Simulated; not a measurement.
# In₂S₃O₁₂: crystal structure

In₂S₃O₁₂ (space group R3̄, No. 148), with a = 8.469 Å and c = 23.362 Å. This is the relaxed structure, by PBEsol.

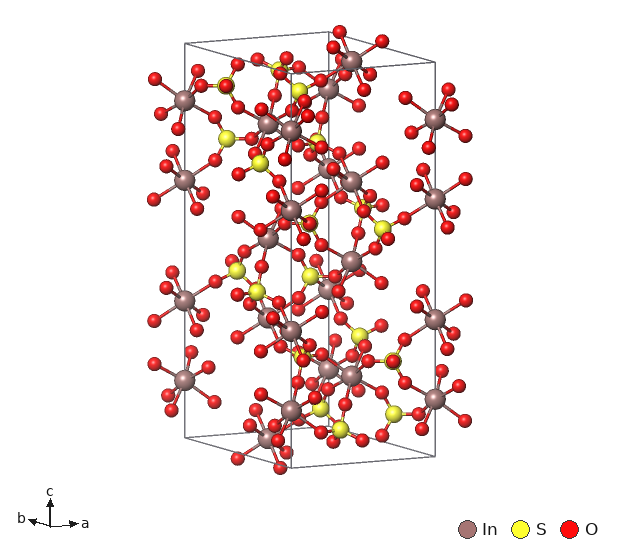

The frame is the conventional cell. Atoms beyond the cell are drawn where they complete the neighbours of those inside.

Each In has six O neighbours, 2.13–2.14 Å away, at the corners of a distorted octahedron. Around each S lie four O, at the corners of a tetrahedron, 1.48–1.49 Å away. No two InO₆ octahedra have an atom in common. No two SO₄ tetrahedra have an atom in common. Each O is bound to one In and one S. The bonds link all atoms into one three-dimensional net.

With 6 formula units in a cell of 1451.1 Å³ the density is 3.56 g/cm³. Whether In₂S₃O₁₂ takes this structure at room conditions isn't tested here.

Measured cost: 2 min on 4 threads of Intel Xeon Platinum 8488C (Sapphire Rapids), shared host (cell relaxation, PBEsol, In2S3O12, 34 atoms, k-mesh 4×4×4, cutoff 420 eV).
